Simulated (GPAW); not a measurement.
Consider HgSe (Fm-3m).

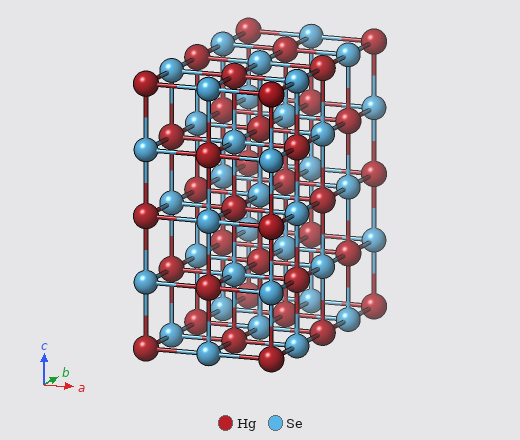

The structure (mercury red, selenium blue). 1×2×2 conventional cells are drawn. Some periodic images of atoms are drawn too.

```
Hg Se
1.0
     0.00000    2.90461    2.90461
     2.90461    0.00000    2.90461
     2.90461    2.90461    0.00000
Hg Se
1 1
Direct
  0.00000 0.00000 0.00000
  0.50000 0.50000 0.50000
```

Absorber: atom 2, with 6 Hg at 2.90 Å (octahedral, site symmetry m-3m). Method: GPAW, LDA, excited-electron core hole (neutral cell), 12-atom cell with 7.1 Å between holes, 3×3×3 k points, dipole transitions, Gaussian full width 2.33 eV up to 4 eV, rising linearly to 3.5 eV at 25 eV, without spin-orbit coupling.

Predict the near-edge structure at the Se K edge.

Main maxima up to 30 eV above the zero (height): 1.8 eV (1.25), 6.6 eV (2.13), 17.6 eV (1.06) and 25.6 eV (1.63). A K edge sees empty p states on the absorber. 

The Se K spectrum (energy from the lowest empty level; intensity scaled to a mean of 1 over the first 20 eV):

```
E (eV)  intensity
  -2.0       0.01
  -0.5       0.20
   1.0       0.99
   2.5       1.13
   4.0       0.84
   5.5       1.64
   7.0       2.06
   8.5       1.12
  10.0       0.58
  11.5       0.38
  13.0       0.51
  14.5       0.80
  16.0       0.98
  17.5       1.06
  19.0       1.01
  20.5       0.99
  22.0       1.05
  23.5       1.29
  25.0       1.60
  26.5       1.52
  28.0       1.18
  29.5       0.92
  31.0       0.90
```

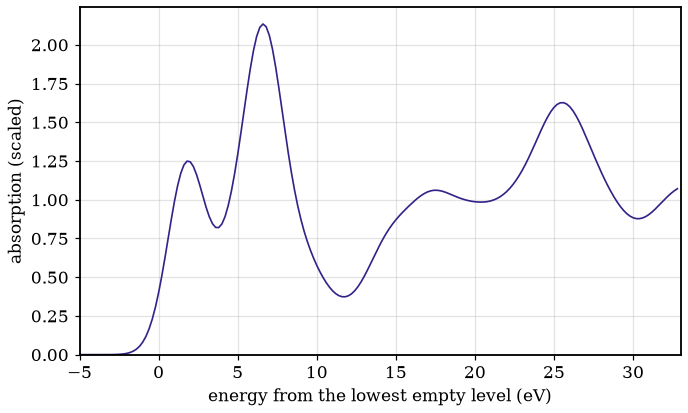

The Se K edge.

The script folds with a Gaussian, whereas the core hole's own line is a Lorentzian, so the onset is too steep and the first peak too high. The unit cell's mesh shows no gap over 0.35 eV. That is right for a metallic compound; for a small-gap or correlated insulator it would be the fault of the functional or of the assumed magnetic order, and the hole would be screened too well. The mesh is coarse (0.36 Å⁻¹ between points), so small maxima may be mesh ripples. Lifetime broadening is put in by hand, and intensities beyond about 20 eV depend on it and on the partial waves. The structure is a computed Materials Project entry and may be a hypothetical form.

Run times and hardware (GPAW, LDA, HgSe, cutoff 430 eV), all on 4 MPI ranks of Arm Neoverse V2, shared host:

| run | atoms | k-mesh | spectrum's k-mesh | empty bands | core hole | wall time |
| --- | --- | --- | --- | --- | --- | --- |
| SCF | 2 | 7×7×7 | – | – | – | 3.9 s |
| core-level spectrum | 12 | 3×3×3 | 3×3×3 | 177 | XCH | 3 min |

[Banner, clock and machine lines of the logs are left out without a mark of their own.]

[Logs are printed without paths, hosts, clocks, repeated set-up lines and the standing remarks that a program may print on its own settings, such as how far it seeks lower states.]

[Hosts, paths, dates, database ids (printed as entryN), source tags and the programs' standing remarks are cut or masked in the printed files.]

[Lists of maxima count a maximum above −3 eV only where it reaches 4 % of the highest in the window and stands out from its surroundings by 2 % of it (1.5 % where it reaches 55 %); shoulders and weaker maxima are passed over, and of the rest the first, up to two pre-edge ones and the few strongest are named.]
